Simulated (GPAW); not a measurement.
# Bi2Te3 (Tellurobismuthite): G0W0 with GPAW, start to end

Wanted: ground state, empty states, screening and self-energy for Bi2Te3 (Tellurobismuthite).

Calculated with GPAW 26.7.0; LDA and many-body steps on it, plane waves.

**What was measured.**

- Gap 0.17 eV: experimental band gap; bulk crystal (literature value for pristine bulk) (quoted in “Vacancy and Antisite-Induced Ferromagnetism in Liquid-Phase Exfoliated Bi2Te3”, 2024, arxiv:2412.10539).

- Gap 145 meV: indirect bulk gap, separation between bulk valence band and bulk conduction band from ARPES; ARPES (He I, 21.2 eV); 300 K; film (10 quintuple layer MBE film, air-exposed for 5 min so that the conduction band is occupied) on BaF2 (111) (“Intrinsic conduction through topological surface states of insulating Bi2Te3 epitaxial thin films”, 2014, arxiv:1410.1356).

- Gap 175 ± 10 meV: direct gap in the mirror planes; Landau level spectroscopy, quoted from earlier work; film (quoted in “Electronic band structure of Sb2Te3”, 2023, arxiv:2312.07402).

- Gap 0.14 eV: indirect optical gap from Tauc plot; FTIR optical absorption; 300 K; ceramic (individual Bi2Te3) (“Metavalently bonded tellurides: the essence of improved thermoelectric performance in elemental Te”, 2024, pmc:11014947).

- Gap 130 meV: fundamental gap, lower end of quoted experimental range; earlier experiments; bulk crystal (quoted in “Bulk Band Structure of Bi2Te3”, 2014, arxiv:1403.3050).

This is a selection; 1 further report is not listed.

Report form: the programs' logs are mostly left out.

## 1. The structure

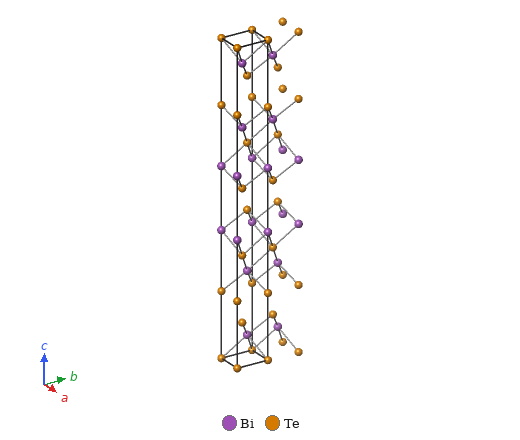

Start, viewed slightly off an axis; bismuth purple, tellurium orange. 1×2×1 cells are drawn. This picture shows the conventional cell, with its axes. Bonds to atoms that aren't drawn are left out. Some periodic images of atoms are drawn too.

Coordinates:

```cif
data_structure
_symmetry_space_group_name_H-M 'R-3m:H'
_symmetry_Int_Tables_number 166
_cell_length_a 4.3860
_cell_length_b 4.3860
_cell_length_c 30.4970
_cell_angle_alpha 90.000
_cell_angle_beta 90.000
_cell_angle_gamma 120.000
_cell_volume 508.07
loop_
_atom_site_label
_atom_site_type_symbol
_atom_site_symmetry_multiplicity
_atom_site_Wyckoff_symbol
_atom_site_fract_x
_atom_site_fract_y
_atom_site_fract_z
_atom_site_occupancy
Bi1 Bi 6 c 0.66667 0.33333 0.73333 1
Te1 Te 3 a 0.00000 0.00000 0.00000 1
Te2 Te 6 c 0.33333 0.66667 0.87617 1
```

The cell and positions come from the Crystallography Open Database and are kept as given unless a step says otherwise. Spin-orbit coupling is left out unless a step names it.

## 2. Ground state

This step: GPAW 26.7.0; DFT, LDA, plane waves, PAW.

The ground-state density comes first.

run.py

```python
import json
import numpy as np
from gpaw.mpi import world
from ase import Atoms
from gpaw import GPAW, PW, FermiDirac

atoms = Atoms(['Bi', 'Bi', 'Te', 'Te', 'Te'],
    cell=[[2.1930000000, 1.2661291403, 10.1656666667],
      [-2.1930000000, 1.2661291403, 10.1656666667],
      [0.0000000000, -2.5322582807, 10.1656666667]],
    scaled_positions=[[0.4000000000, 0.4000000000, 0.4000000000],
      [0.6000000000, 0.6000000000, 0.6000000000],
      [0.0000000000, 0.0000000000, 0.0000000000],
      [0.2095000000, 0.2095000000, 0.2095000000],
      [0.7905000000, 0.7905000000, 0.7905000000]],
    pbc=(True, True, True))
calc = GPAW(mode=PW(450),
    xc='LDA',
    kpts={'size': (6, 6, 6), 'gamma': True},
    occupations=FermiDirac(0.001),
    nbands=-8,
    convergence={'density': 1e-6, 'bands': -3},
    maxiter=100,
    txt='gs.txt')
atoms.calc = calc
res = {'energy': atoms.get_potential_energy()}
kpts = calc.get_ibz_k_points()
res['kpts'] = kpts
res['eigenvalues'] = [calc.get_eigenvalues(kpt=k) for k in range(len(kpts))]
res['n_electrons'] = calc.get_number_of_electrons()
calc.write('gs.gpw')

if world.rank == 0:
    with open('result.json', 'w') as f:
        json.dump(res, f, default=lambda x: x.tolist())
```

Run with:

```
mpirun -n 4 gpaw python run.py
```

Elapsed: 1.8 min, on 4 MPI ranks of Arm Neoverse V1, shared host; peak memory 1.3 GiB.

This step gave:

```yaml
total_energy: -23.43 eV
gap: 0.1822 eV
k_of_the_valence_top: 0, 0, 0
k_of_the_conduction_bottom: 0, 0, 0
least_direct_gap: 0.1822 eV
```

The gap is direct, at Γ.

## 3. Bands along the symmetry lines

The cheap functional maps the bands first; the places of the edges decide which points the dearer methods must see.

run.py

```python
import json
import numpy as np
from gpaw.mpi import world
from gpaw import GPAW

path = [[0.000000, 0.000000, 0.000000],
    [0.062500, 0.062500, 0.062500],
    [0.125000, 0.125000, 0.125000],
    [0.187500, 0.187500, 0.187500],
    [0.250000, 0.250000, 0.250000],
    [0.312500, 0.312500, 0.312500],
    [0.375000, 0.375000, 0.375000],
    [0.437500, 0.437500, 0.437500],
    [0.500000, 0.500000, 0.500000],
    [0.540374, 0.459626, 0.500000],
    [0.580748, 0.419252, 0.500000],
    [0.621122, 0.378878, 0.500000],
    [0.661496, 0.338504, 0.500000],
    [0.701870, 0.298130, 0.500000],
    [0.742244, 0.257756, 0.500000],
    [0.782618, 0.217382, 0.500000],
    [0.822992, 0.177008, 0.500000],
    [0.500000, -0.177008, 0.177008],
    [0.500000, -0.154882, 0.154882],
    [0.500000, -0.132756, 0.132756],
    [0.500000, -0.110630, 0.110630],
    [0.500000, -0.088504, 0.088504],
    [0.500000, -0.066378, 0.066378],
    [0.500000, -0.044252, 0.044252],
    [0.500000, -0.022126, 0.022126],
    [0.500000, 0.000000, 0.000000],
    [0.437500, 0.000000, 0.000000],
    [0.375000, 0.000000, 0.000000],
    [0.312500, 0.000000, 0.000000],
    [0.250000, 0.000000, 0.000000],
    [0.187500, 0.000000, 0.000000],
    [0.125000, 0.000000, 0.000000],
    [0.062500, 0.000000, 0.000000],
    [0.000000, 0.000000, 0.000000],
    [0.042313, -0.042313, 0.000000],
    [0.084626, -0.084626, 0.000000],
    [0.126939, -0.126939, 0.000000],
    [0.169252, -0.169252, 0.000000],
    [0.211565, -0.211565, 0.000000],
    [0.253878, -0.253878, 0.000000],
    [0.296191, -0.296191, 0.000000],
    [0.338504, -0.338504, 0.000000],
    [0.661496, 0.000000, 0.338504],
    [0.641309, 0.000000, 0.358691],
    [0.621122, 0.000000, 0.378878],
    [0.600935, 0.000000, 0.399065],
    [0.580748, 0.000000, 0.419252],
    [0.560561, 0.000000, 0.439439],
    [0.540374, 0.000000, 0.459626],
    [0.520187, 0.000000, 0.479813],
    [0.500000, 0.000000, 0.500000],
    [0.437500, 0.000000, 0.437500],
    [0.375000, 0.000000, 0.375000],
    [0.312500, 0.000000, 0.312500],
    [0.250000, 0.000000, 0.250000],
    [0.187500, 0.000000, 0.187500],
    [0.125000, 0.000000, 0.125000],
    [0.062500, 0.000000, 0.062500],
    [0.000000, 0.000000, 0.000000]]
calc = GPAW('gs.gpw').fixed_density(kpts=path,
    symmetry='off',
    nbands=34,
    convergence={'bands': 30},
    txt='bands.txt')
res = {}
kpts = calc.get_ibz_k_points()
res['kpts'] = kpts
res['eigenvalues'] = [calc.get_eigenvalues(kpt=k) for k in range(len(kpts))]
res['n_electrons'] = calc.get_number_of_electrons()

if world.rank == 0:
    with open('result.json', 'w') as f:
        json.dump(res, f, default=lambda x: x.tolist())
```

Run with:

```
mpirun -n 4 gpaw python run.py
```

Elapsed: 1.9 min, on 4 MPI ranks; peak memory 1.8 GiB.

Numbers from this step:

```
gap                        : 0.1822 eV
k of the valence top       : 0, 0, 0
k of the conduction bottom : 0, 0, 0
least direct gap           : 0.1822 eV
```

The gap is 0.182 eV, as in the run before at this level.

Electronic bands along the path, in eV, zero at the top of the highest filled band:

| point | band 21 | band 22 | band 23 | band 24 | band 25 | band 26 | band 27 | band 28 |
| --- | --- | --- | --- | --- | --- | --- | --- | --- |
| Γ | -1.71 | -0.86 | -0.86 | 0.00 | 0.18 | 0.61 | 0.61 | 1.90 |
| T | -1.43 | -1.15 | -1.15 | -0.49 | 0.78 | 1.09 | 1.09 | 1.59 |
| H2 | -2.58 | -1.95 | -0.98 | -0.78 | 1.13 | 1.40 | 2.47 | 3.18 |
| jump to H0 | -2.58 | -1.95 | -0.98 | -0.78 | 1.13 | 1.40 | 2.47 | 3.18 |
| L | -2.92 | -2.42 | -0.91 | -0.50 | 0.49 | 1.01 | 2.70 | 2.73 |
| Γ | -1.71 | -0.86 | -0.86 | 0.00 | 0.18 | 0.61 | 0.61 | 1.90 |
| S0 | -2.99 | -1.63 | -1.39 | -0.65 | 1.01 | 1.95 | 2.00 | 3.57 |
| jump to S2 | -2.99 | -1.63 | -1.39 | -0.65 | 1.01 | 1.95 | 2.00 | 3.57 |
| F | -2.00 | -1.85 | -1.54 | -0.95 | 0.79 | 1.47 | 2.01 | 2.58 |
| Γ | -1.71 | -0.86 | -0.86 | 0.00 | 0.18 | 0.61 | 0.61 | 1.90 |

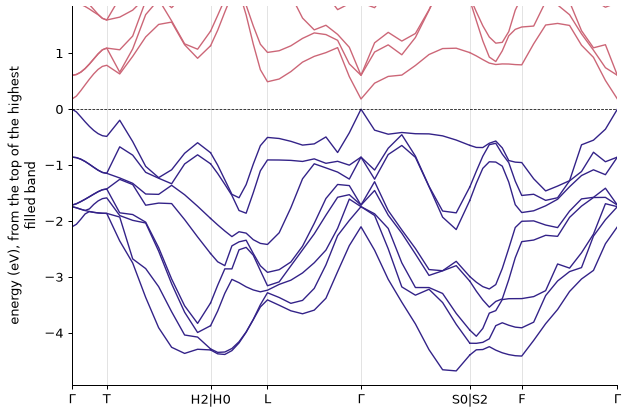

Electronic bands along the path; lines of filled and empty bands in two colours.

## 4. Empty states on the mesh, 4×4×4 mesh, 580 bands

The sums over transitions need many empty states on a uniform mesh; this step solves for them.

run.py

```python
import json
import numpy as np
from gpaw.mpi import world
from gpaw import GPAW

calc = GPAW('gs.gpw').fixed_density(kpts={'size': (4, 4, 4), 'gamma': True},
    parallel={'domain': 1, 'band': 1},
    txt='nscf.txt')
calc.diagonalize_full_hamiltonian(nbands=580)
calc.write('full.gpw', mode='all')
res = {}
kpts = calc.get_ibz_k_points()
res['kpts'] = kpts
res['eigenvalues'] = [calc.get_eigenvalues(kpt=k) for k in range(len(kpts))]
res['n_electrons'] = calc.get_number_of_electrons()

if world.rank == 0:
    with open('result.json', 'w') as f:
        json.dump(res, f, default=lambda x: x.tolist())
```

Run with:

```
mpirun -n 4 gpaw python run.py
```

The job ended after 5 min (4 MPI ranks; peak memory 6.2 GiB).

Numbers from this step:

```
gap                                                           : 0.1822 eV
k of the valence top                                          : 0, 0, 0
k of the conduction bottom                                    : 0, 0, 0
least direct gap                                              : 0.1822 eV
k points computed                                             : 13
lowest point of the top converged band, above the valence top : 116.1423 eV
```

On this mesh the gap is 0.182 eV.

## 5. Screening and self-energy, 4×4×4 mesh, 93 bands, screening to 39 eV

G0W0 replaces the xc potential by the self-energy, built once from these orbitals. Only a window of levels is corrected, while the sums run over the empty bands that the input names.

This step: G0W0 on LDA, plane waves, PAW.

run.py

```python
import json
import numpy as np
from gpaw.mpi import world
from gpaw.response.g0w0 import G0W0

gw = G0W0('full.gpw',
    filename='gw',
    kpts=[0],
    bands=(22, 26),
    ecut=39,
    nbands=93,
    integrate_gamma='WS',
    ppa=True)
gw.calculate()
res = {mode: {k: v for k, v in r.items() if k != 'sigma_eskwn'}
       for mode, r in gw.all_results.items()}

if world.rank == 0:
    with open('result.json', 'w') as f:
        json.dump(res, f, default=lambda x: x.tolist())
```

Run with:

```
mpirun -n 4 gpaw python run.py
```

It took 12 min on 4 MPI ranks; peak memory 5.9 GiB; 49 min of CPU time.

This step gave:

```yaml
g0w0_gap_on_the_points_computed: 0.2454 eV
least_direct_g0w0_gap_on_the_computed_points: 0.2454 eV
z_at_the_valence_top: 0.7876
z_at_the_conduction_bottom: 0.7965
starting_gap_on_the_mesh: 0.1822 eV
k_of_the_valence_top: 0, 0, 0
k_of_the_conduction_bottom: 0, 0, 0
```

The gap on the mesh goes from 0.18 eV to 0.25 eV, a correction of +0.06 eV.

Limits: finite bands, cutoff and mesh; model gap, bands may invert with spin-orbit coupling; no spin-orbit coupling. v1 is the top filled band, c1 the lowest empty one. Levels before and after the correction, in eV, zero at the valence-band top of each column:

|  | conduction bottom | valence top |
| --- | --- | --- |
| Kohn-Sham | 0.18 | 0.00 |
| G0W0 | 0.25 | 0.00 |

|  | level | energy (eV) |
| --- | --- | --- |
| Kohn-Sham | Γ v2 | -0.857 |
| Kohn-Sham | Γ v1 | 0.000 |
| Kohn-Sham | Γ c1 | 0.182 |
| Kohn-Sham | Γ c2 | 0.606 |
| G0W0 | Γ v2 | -1.094 |
| G0W0 | Γ v1 | 0.000 |
| G0W0 | Γ c1 | 0.245 |
| G0W0 | Γ c2 | 0.628 |

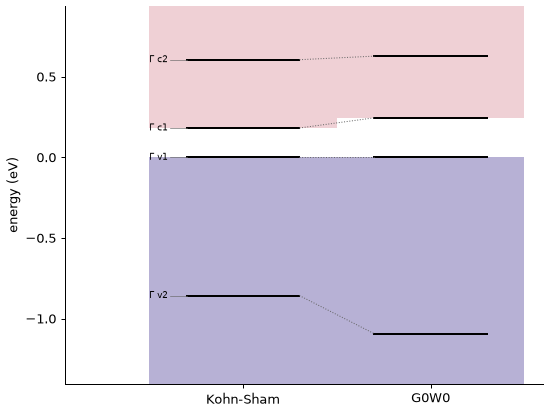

Levels before and after the correction. Shaded: valence and conduction bands.

## 6. Where the time went

Times are wall times on 4 MPI ranks of Arm Neoverse V1, shared host, good to a factor of about two.

| step | time | share | memory (GiB) |
| --- | --- | --- | --- |
| ground state | 1.8 min | 8 % | 1.3 |
| bands along the symmetry lines | 1.9 min | 9 % | 1.8 |
| empty states on the mesh | 5 min | 24 % | 6.2 |
| screening and self-energy | 12 min | 59 % | 5.9 |

## 7. Results

```json
{
  "LDA gap": "0.18 eV, direct",
  "G0W0 gap on the mesh": "0.25 eV",
  "GW settings": "4×4×4 mesh, 93 bands, screening to 39 eV, Godby-Needs plasmon pole",
  "known limits": "not at the basis limit; model gap, bands may invert with spin-orbit coupling; no spin-orbit coupling"
}
```

**Reading.** G0W0 moves the gap on the mesh from 0.18 eV to 0.25 eV (+0.06 eV), with Z of 0.79 and 0.80 at the edges. Only 1 of the mesh's irreducible points was corrected, so a valley elsewhere could overtake. The dearest step here is «screening and self-energy». Against experiment, by G0W0@LDA: the gap of 0.25 eV lies +0.08 eV from the measured 0.17 eV (kind not stated, quoted 2024); the gap of 0.25 eV lies +0.10 eV from the measured 145 meV (indirect, 300 K, on BaF2 (111), 2014); the direct gap of 0.25 eV lies +0.07 eV from the measured 175 ± 10 meV (direct, quoted 2023); the gap of 0.25 eV lies +0.11 eV from the measured 0.14 eV (indirect, 300 K, 2024); the gap of 0.25 eV lies +0.12 eV from the measured 130 meV (kind not stated, quoted 2014). An exciton line or allowed optical edge lies below the quasiparticle gap by the binding energy; a forbidden edge can push the onset above it. The calculation has static nuclei and no excitons; a measured gap holds zero-point and thermal motion, which mostly lowers it. With atoms this heavy the missing spin-orbit coupling can matter too. Bands and cutoff are finite, so the gap is not at the basis limit. The miss can reach some tenths of an eV and take either sign; the mesh is an error of its own. These stock PAW sets were not made for GW; the filled d or f shell of Te lies in the frozen core, which bears on start and correction. In the G0W0 run levels were corrected at 1 k point alone, so a gap called «on the mesh» is the least over those, and an edge elsewhere would be missed. Mesh or cutoff lie under what a gap needs, so these runs test behaviour and cost; their gaps are not to be quoted. Where an edge is built on 6p states of lead, bismuth or thallium, scalar-relativistic gaps usually stand too wide, by a few tenths to over one eV. With atoms this heavy and so narrow a gap, spin-orbit coupling can invert the bands. These scalar-relativistic gaps are then model values, not to be set against experiment, and a spin-orbit change taken from DFT can't simply be added.

[Paths, hosts, dates, memory and timing lines, banners, echoed tables and standing remarks are left out of the program output.]

[Logs are printed without paths, hosts, clocks, repeated set-up lines and the standing remarks that a program may print on its own settings, such as how far it seeks lower states.]

[Runs of the session that timed out or met a known fault of the program may be left out.]

[Hosts, paths, dates, database ids (printed as entryN), source tags and the programs' standing remarks are cut or masked in the printed files.]
